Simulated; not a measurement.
# Relaxation around P on the N site in Be₃N₂

P on the N site in Be₃N₂, a crystal with space group P6₃/mmc: charge state +1, in a supercell of 120 atoms whose total spin moment was set to 1 μB. The atoms were relaxed with PBEsol.

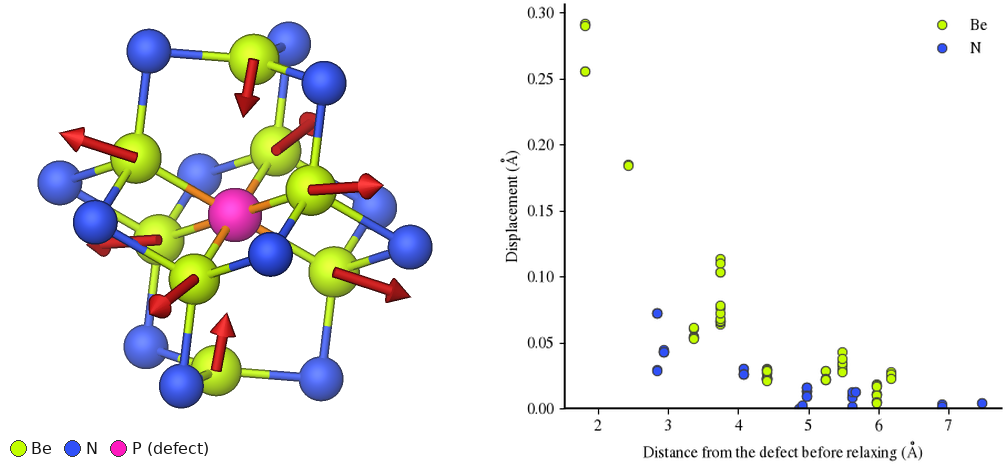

Left: the surroundings of the defect before relaxing, with arrows 5 times as long as the displacements. Right: how far each other atom moves.

The nearest neighbours of the P atom are six Be. Their distance from it grows from 1.81 to 2.08 Å on average. The largest displacement of another atom is 0.29 Å; beyond 4.9 Å, half the shortest distance between a defect and its periodic image, no atom moves by more than 0.05 Å.

Cost of the run (relaxation of atoms, PBEsol, spin-polarised, Be72PN47, 120 atoms, charge +1, k-mesh 1×1×1, cutoff 420 eV): 3.9 min of wall time on 4 threads of Arm Neoverse V1, shared host.
